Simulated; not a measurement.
# How high a cutoff does the level of V_F in CaF2 (Fm-3m) need?

Aim: the (0/−1) level of V_F in CaF2 (Fm-3m) as a function of the plane-wave cutoff, with the cost of each choice. The model is a cell of 48 host atoms with 1 F taken out; the atoms are relaxed once and then held.

Program: an electronic-structure code. Level of theory: plane-wave PAW DFT; relaxations with PBE, then single points with PBE, on supercells at fixed charge in a uniform background. Results are calculated unless marked as measured.

## Step 1: The structure

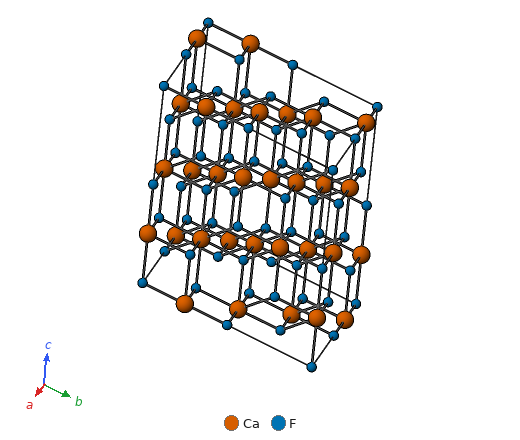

The starting structure, seen slightly off an axis (calcium orange, fluorine blue). Some periodic images of atoms are drawn too.

The cell holds 47 atoms: 16 Ca and 31 F. Its edges and angles: a = 9.547 Å, b = 9.547 Å, c = 9.547 Å, α = 109.5°, β = 109.5°, γ = 109.5°. It derives from CaF2 (space group Fm-3m). Nearest the centre at fractional (0.500, 0.250, 0.500): Ca15 at 2.39 Å, Ca9 at 2.39 Å, Ca6 at 2.39 Å, Ca10 at 2.39 Å, F42 at 2.76 Å, F40 at 2.76 Å, F37 at 2.76 Å, F36 at 2.76 Å. The cell carries charge −1.

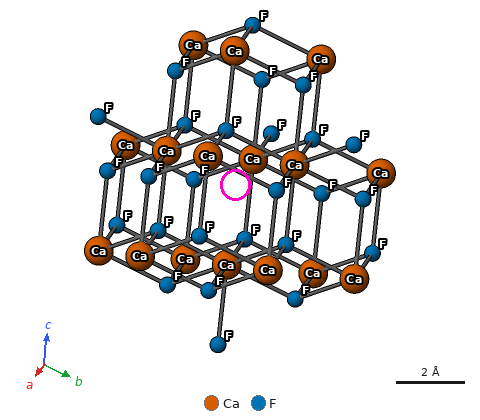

The atoms within 5 Å of the centre. A ring marks the centre wherever it is empty.

Known beforehand: the electronic dielectric constant, 2.29, and the static one, 9.61, from a response run on this crystal (DFPT, PBEsol) at that run's own cell.

The cell's shortest repeat is 9.5 Å.

## Step 2: Relaxing both charge states, PBE

The study needs fixed structures, so each charge is relaxed once, at the zone centre alone, from small random displacements that break the symmetry of the site.

qm1.relax/input.yaml reads:

```yaml
crystal:
  lattice:
    - [-5.51182421, 5.51182421, 5.51182421]
    - [5.51182421, -5.51182421, 5.51182421]
    - [5.51182421, 5.51182421, -5.51182421]
  atoms:
    - { symbol: Ca, position: [0.0, 0.0, 0.0] }
    - { symbol: Ca, position: [0.0, 0.25, 0.75] }
    - { symbol: Ca, position: [0.0, 0.5, 0.5] }
    - { symbol: Ca, position: [0.0, 0.75, 0.25] }
    - { symbol: Ca, position: [0.25, 0.0, 0.75] }
    - { symbol: Ca, position: [0.25, 0.25, 0.5] }
    - { symbol: Ca, position: [0.25, 0.5, 0.25] }
    - { symbol: Ca, position: [0.25, 0.75, 0.0] }
    - { symbol: Ca, position: [0.5, 0.0, 0.5] }
    - { symbol: Ca, position: [0.5, 0.25, 0.25] }
    - { symbol: Ca, position: [0.5, 0.5, 0.0] }
    - { symbol: Ca, position: [0.5, 0.75, 0.75] }
    - { symbol: Ca, position: [0.75, 0.0, 0.25] }
    - { symbol: Ca, position: [0.75, 0.25, 0.0] }
    - { symbol: Ca, position: [0.75, 0.5, 0.75] }
    - { symbol: Ca, position: [0.75, 0.75, 0.5] }
    - { symbol: F, position: [0.0, 0.0, 0.25] }
    - { symbol: F, position: [0.0, 0.25, 0.0] }
    - { symbol: F, position: [0.0, 0.5, 0.75] }
    - { symbol: F, position: [0.0, 0.75, 0.5] }
    - { symbol: F, position: [0.25, 0.0, 0.0] }
    - { symbol: F, position: [0.25, 0.25, 0.75] }
    - { symbol: F, position: [0.25, 0.5, 0.5] }
    - { symbol: F, position: [0.25, 0.75, 0.25] }
    - { symbol: F, position: [0.5, 0.0, 0.75] }
    - { symbol: F, position: [0.5, 0.25, 0.5] }
    - { symbol: F, position: [0.5, 0.5, 0.25] }
    - { symbol: F, position: [0.5, 0.75, 0.0] }
    - { symbol: F, position: [0.75, 0.0, 0.5] }
    - { symbol: F, position: [0.75, 0.25, 0.25] }
    - { symbol: F, position: [0.75, 0.5, 0.0] }
    - { symbol: F, position: [0.75, 0.75, 0.75] }
    - { symbol: F, position: [0.0, 0.0, 0.75] }
    - { symbol: F, position: [0.0, 0.25, 0.5] }
    - { symbol: F, position: [0.0, 0.5, 0.25] }
    - { symbol: F, position: [0.0, 0.75, 0.0] }
    - { symbol: F, position: [0.25, 0.0, 0.5] }
    - { symbol: F, position: [0.25, 0.25, 0.25] }
    - { symbol: F, position: [0.25, 0.5, 0.0] }
    - { symbol: F, position: [0.25, 0.75, 0.75] }
    - { symbol: F, position: [0.5, 0.0, 0.25] }
    - { symbol: F, position: [0.5, 0.25, 0.0] }
    - { symbol: F, position: [0.5, 0.5, 0.75] }
    - { symbol: F, position: [0.5, 0.75, 0.5] }
    - { symbol: F, position: [0.75, 0.0, 0.0] }
    - { symbol: F, position: [0.75, 0.25, 0.75] }
    - { symbol: F, position: [0.75, 0.5, 0.5] }
    - { symbol: F, position: [0.75, 0.75, 0.25] }
  supercell: [1, 1, 1]
  defects: [{ vacancy: 25 }]
total_charge: -1
basis:
  ecutwfc: 420
  xc_grid: 2
hamiltonian:
  xc: pbe
  pseudopotentials: { kind: paw, paw: { folder: soft_1 } }
kpoints:
  mp_grid: { grid: [1, 1, 1] }
scf:
  occupations: { method: fixed }
  max_iter: 60
output:
  forces: true
  charged_corrections:
    epsilon: 2.29
    static_epsilon: 9.61
    defect_position: [0.5, 0.25, 0.5]
relax:
  f_tol: 0.02
  max_steps: 60
  random_displacement: { amplitude: 0.05, seed: 7657 }
checkpoint:
  write: "../qm1.relax.run"
  compress: false
  write_wavefunctions: true
  write_every: 100000
```

On the command line:

```bash
> dft run input.yaml --threads 8 --pin off --max-ram 17899MiB --backend cpu --events-out ev --progress --plain --runs-dir out
```

Numbers of over 12 decimals in the logs are rounded to 6 here.

The program printed:

```text
[... repeated set-up lines and file paths are left out, and long positions are rounded to six places ...]
Engine: dft, x86_64-unknown-linux-gnu
Pseudopotentials: kind: paw
Pseudopotential: Ca, paw, valence charge 10, recommended cutoff 420 eV (normal), soft_1/Ca.paw
Pseudopotential: F, paw, valence charge 7, recommended cutoff 420 eV (normal), soft_1/F.paw
Functional definition: PBE
  parameter kappa = 0.804
  parameter beta = 0.066725
  exchange = pbe_x(kappa = kappa, mu = beta*pi^2/3)
  correlation = pbe_c(beta = beta)
Crystal: 47 atoms, lattice volume = 669.801 Å³
Basis set: ecut = 420 eV, 13067 PW (Γ), exchange–correlation on 128×128×128 points (8 copies of the dense FFT grid, shifted against one another)
Bands: 236, of which v1, the nominal top of the filled ones, is band 189 counted from 1 (188 counted from 0)
Symmetry: 1 space group operations
k-points: 1
Non-local potential: Ca, projectors of the file, l = 0: 3, l = 1: 2, l = 2: 2
Non-local potential: F, projectors of the file, l = 0: 2, l = 1: 2, l = 2: 1
PAW form: soft (Blöchl's): semilocal exchange-correlation on the pseudo side does not see the compensation charge
PAW one-centre angular grid: Ca, 110 points (default); XC on 64 Gauss nodes
PAW one-centre angular grid: F, 110 points (default); XC on 64 Gauss nodes
Initial density: superposition of atomic densities (chi_scale 0.1, normalization cell, long waves kept (reshape's long-wave potential 0.31 eV rms))
Initial wavefunctions: pseudopotential atomic-orbital guess
Functional: x = pbe(κ = 0.804, μ = 0.219515), c = pbe(β = 0.066725)
SCF iter   1: F=—  HF=-54270.453301 eV  |F-HF|=—  |Δ(HF+E_count)|=         —  Δρ=1.74e-1  dr2=2.05e2  ethr=3.10e-3  ⟨swp⟩=8.0  Hψ=1083  notcnv=0  defer=44
preconditioner: auto → Resta (q_TF=auto, 2.480 Å⁻¹)  ε∞=3.7  [insulator: Δε(μ)=1.404 eV  Ē_g=16.102 eV  n_scr=176 (ndim 8)  ℏωp=26.7 eV  f_vac=0.000  ε∞_Penn≈3.7]
SCF iter   2: F=—  HF=-54221.581039 eV  |F-HF|=—  |Δ(HF+E_count)|=    4.89e1  Δρ=7.10e-2  dr2=2.29e1  ethr=3.10e-3  ⟨swp⟩=7.0  Hψ=555  notcnv=0  defer=43
SCF iter   3: F=—  HF=-54216.457628 eV  |F-HF|=—  |Δ(HF+E_count)|=    5.12e0  Δρ=2.12e-2  dr2=5.02e0  ethr=3.10e-3  ⟨swp⟩=3.0  Hψ=411  notcnv=0  defer=43
SCF iter   4: F=—  HF=-54215.357564 eV  |F-HF|=—  |Δ(HF+E_count)|=    1.10e0  Δρ=6.46e-3  dr2=4.64e-1  ethr=1.33e-3  ⟨swp⟩=6.0  Hψ=454  notcnv=0  defer=44
SCF iter   5: F=—  HF=-54215.354553 eV  |F-HF|=—  |Δ(HF+E_count)|=   3.01e-3  Δρ=1.65e-3  dr2=2.75e-2  ethr=1.23e-4  ⟨swp⟩=4.0  Hψ=391  notcnv=0  defer=45
SCF iter   6: F=—  HF=-54215.382765 eV  |F-HF|=—  |Δ(HF+E_count)|=   2.82e-2  Δρ=1.03e-3  dr2=5.20e-3  ethr=7.26e-6  ⟨swp⟩=5.0  Hψ=374  notcnv=0  defer=45
SCF iter   7: F=—  HF=-54215.388403 eV  |F-HF|=—  |Δ(HF+E_count)|=   5.64e-3  Δρ=8.06e-4  dr2=2.65e-3  ethr=1.38e-6  ⟨swp⟩=3.0  Hψ=412  notcnv=0  defer=45
SCF iter   8: F=—  HF=-54215.388990 eV  |F-HF|=—  |Δ(HF+E_count)|=   5.87e-4  Δρ=2.87e-4  dr2=4.91e-4  ethr=7.01e-7  ⟨swp⟩=2.0  Hψ=289  notcnv=0  defer=45
SCF iter   9: F=—  HF=-54215.389243 eV  |F-HF|=—  |Δ(HF+E_count)|=   2.52e-4  Δρ=7.73e-5  dr2=3.46e-5  ethr=1.30e-7  ⟨swp⟩=2.0  Hψ=368  notcnv=0  defer=45
SCF iter  10: F=-54215.389275 eV  HF=-54215.389275 eV  |F-HF|=4.05e-7  |Δ(HF+E_count)|=   3.24e-5  Δρ=2.77e-5  dr2=3.27e-6  ethr=2.65e-9  ⟨swp⟩=6.0  Hψ=698  notcnv=0
SCF 1 converged in 10 iterations: F = -54215.389275 eV  dr2 = 3.27e-6
[...]
relax step   1: F+E_penalty+E_count = -54215.38927500 eV  Δ(F+E_penalty+E_count) = +0.000e0 eV  max|allowed force component| = 4.839e-1 eV/Å  Δτ_max = 0.0000 Å  (10 SCF iters, dr2 threshold 1.00e-5 eV, accepted)
[...]
relax step   2: F+E_penalty+E_count = -54215.69532480 eV  Δ(F+E_penalty+E_count) = -3.060e-1 eV  max|allowed force component| = 2.475e-1 eV/Å  Δτ_max = 0.1027 Å  (6 SCF iters, dr2 threshold 1.46e-5 eV, accepted)
[...]
relax step   4: F+E_penalty+E_count = -54215.79530608 eV  Δ(F+E_penalty+E_count) = -1.148e-3 eV  max|allowed force component| = 1.925e-3 eV/Å  Δτ_max = 0.0076 Å  (6 SCF iters, accepted)
NSCF: frozen V_eff on 1 k-points
[...]
SCF converged after 6 iterations
Free energy (F): -54215.795306 eV
Harris-Foulkes:  -54215.795306 eV  (|F-HF|=9.41e-9)
Internal energy: -54215.795306 eV  (E = F + TS)
E sigma→0 (E₀):  -54215.795306 eV
Fermi energy:    8.852508 eV
--- Per-component energies (eV) ---
  E_band       = -3105.555038
  E_kinetic    = 10232.762993
  E_local      = -29137.681228  (includes V_loc(G=0)·N_el)
  E_nonlocal   = 4142.150655
  E_hartree    = 10362.273061
  E_xc         = -4471.367304
  E_vxc        = -5650.736162  (∫ρ·V_xc dr)
  E_paw        = -20201.246576  (= ΣΔE_a)
  E_vpaw       = -3416.628295  (= ΣTr[D̂ρ^β])
  E_aug_tail   = 0.021655  (compensation charges beyond the density's cutoff)
  E_ewald      = -25142.708562
  E_smearing   = -0.000000  (= −TS)
  E_closure    = -0.000000  (closes the sum)
  E_deformation_potential = -14.537365  (in the stress; not in F)
  Σ components = -54215.795306   (vs F -54215.795306, Δ=0.00e0)
--- Forces (eV/Å), atoms counted from 1 ---
  atom   1  Ca    -0.00055042    -0.00070957    -0.00057350
  atom   2  Ca     0.00062788     0.00006979     0.00068858
  [... 3 atoms left out ...]
  atom   6  Ca    -0.00054966     0.00084550     0.00183786
  [... 2 atoms left out ...]
  atom   9  Ca     0.00177812     0.00022919    -0.00021144
  atom  10  Ca     0.00134825    -0.00045534     0.00118423
  [... 4 atoms left out ...]
  atom  15  Ca    -0.00029877    -0.00146477    -0.00169705
  [... 20 atoms left out ...]
  atom  36  F     -0.00166331    -0.00097305    -0.00018205
  atom  37  F     -0.00137740     0.00112052    -0.00192560
  [... 2 atoms left out ...]
  atom  40  F      0.00027641    -0.00008163    -0.00163865
  [... 1 atom left out ...]
  atom  42  F      0.00168393     0.00028961     0.00019398
  [... 2 atoms left out ...]
  atom  45  F     -0.00159327     0.00010363     0.00070249
  atom  46  F     -0.00013655     0.00082129     0.00070162
  [... 1 atom left out ...]
  max |Σ_I F_I| component: 1.88e-5 eV/Å
--- Charged-cell corrections in eV (Makov–Payne, q = -1.000 e, ε = 9.610) ---
  F (periodic)     = -54215.795306  (uncorrected; the corrections below are reported, never added to it)
  E_corr1          = +0.247334  (monopole, q²α_M/2εL)
  F Makov-Payne    = -54215.547973  (F + E_corr1; no measured alignment; for a localised charge, not one spread in a band: unchecked)
  no potential alignment in this run, which stands beside a crystal: run the host's input off dft write-host-input, and read the two finished runs by dft place-levels (neither reads a slab, a wire or a sheet, whose cell leaves a vacuum)
--- Band table (eV) ---
  k-point 0: bands = ["-33.2721", "-33.2510", "-33.2506", "-33.2504", [... 228 left out ...] "12.6954", "12.8844", "12.8844", "12.8845"]
--- Relaxed structure (4 steps of the walk, 4 accepted, 0 SCFs on fresh bases) ---
  F+E_penalty+E_count = -54215.79530608 eV   max|allowed force component| = 1.925e-3 eV/Å
  atoms:
    - { symbol: Ca, position: [0.001630, 0.000198, 0.001171] }
    - { symbol: Ca, position: [-3.655726776385926e-5, 0.250247, 0.749398] }
    [... 3 atoms left out ...]
    - { symbol: Ca, position: [0.255880, 0.250267, 0.500330] }
    [... 2 atoms left out ...]
    - { symbol: Ca, position: [0.500806, 0.005397, 0.500327] }
    - { symbol: Ca, position: [0.500795, 0.250256, 0.255451] }
    [... 4 atoms left out ...]
    - { symbol: Ca, position: [0.745728, 0.495179, 0.745250] }
    [... 20 atoms left out ...]
    - { symbol: F, position: [0.245902, -0.004514, 0.500410] }
    - { symbol: F, position: [0.245981, 0.250427, 0.245516] }
    [... 2 atoms left out ...]
    - { symbol: F, position: [0.500847, -0.004591, 0.245378] }
    [... 1 atom left out ...]
    - { symbol: F, position: [0.500744, 0.505025, 0.755073] }
    [... 2 atoms left out ...]
    - { symbol: F, position: [0.755634, 0.250309, 0.755261] }
    - { symbol: F, position: [0.755639, 0.505160, 0.500384] }
    [... 1 atom left out ...]
```

It took 7.2 s on 8 threads of AMD EPYC 7B13 (Zen 3), shared host; peak memory 0.9 GiB; 45 s of CPU time.

Step by step:

```
step  energy less that of the first step (eV)  largest force component (eV/Å)
   1                                   0.0000                          0.4839
   2                                  -0.3060                          0.2475
   3                                  -0.4049                          0.0235
   4                                  -0.4060                          0.0019
```

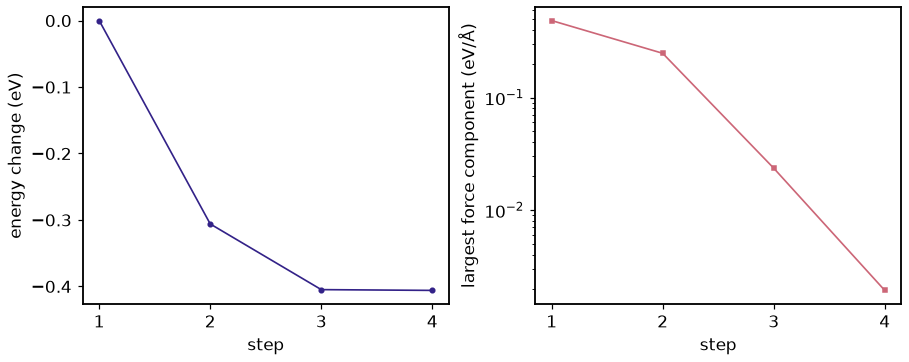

Energy and largest force along the relaxation.

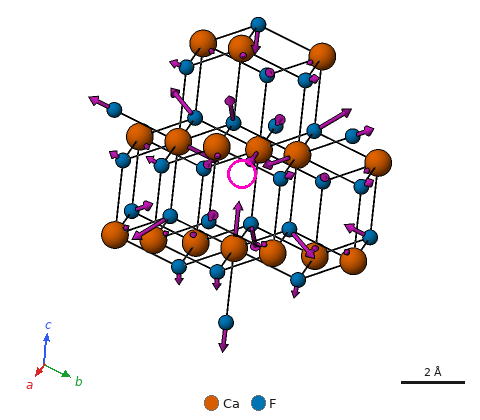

Displacements in the relaxation from the typed sites near the centre, exaggerated, the mean shift taken out; the longest in the cell stands for 0.05 Å. A ring marks the centre wherever it is empty.

The atoms that moved most (Å, from the sites as typed, ahead of the random displacement, the mean shift of all atoms taken out):

| atom | dx | dy | dz | length |
| --- | --- | --- | --- | --- |
| F40 | -0.054 | 0.000 | 0.001 | 0.054 |
| F37 | 0.001 | -0.054 | 0.001 | 0.054 |
| F36 | 0.001 | 0.000 | -0.054 | 0.054 |
| F45 | 0.001 | 0.054 | 0.000 | 0.054 |
| F46 | 0.000 | 0.000 | 0.053 | 0.053 |
| F42 | 0.053 | 0.000 | 0.000 | 0.053 |
| Ca10 | 0.028 | 0.028 | -0.028 | 0.049 |
| Ca9 | 0.028 | -0.028 | 0.028 | 0.049 |

Neighbours of the ideal centre at the end:

```csv
atom,distance (Å)
Ca6,2.332
Ca10,2.338
Ca9,2.339
Ca15,2.343
F37,2.805
F36,2.806
F42,2.807
F40,2.811
F46,2.813
F45,2.814
```

```csv
charge,moment set (μB),steps,largest displacement (Å),time
−1,0,4,0.05,7.2 s
0,1,4,0.05,13 s
```

The relaxation ends 8.6 meV an atom lower than the displaced start, with a largest force component of 0.0019 eV/Å.

[end of part 1 of 2]

[Logs are printed without paths, hosts, clocks, repeated set-up lines and the standing remarks that a program may print on its own settings, such as how far it seeks lower states.]

[Hosts, paths, dates, database ids (printed as entryN), source tags and the programs' standing remarks are cut or masked in the printed files.]

[Where a table of states has a column of steps, it counts the stored structures, which are thinned; the runs took as many ionic steps or more.]

[For some hosts the program warned that the k-mesh of the response run may be too coarse for force constants and the static dielectric constant; such warnings are not shown here.]
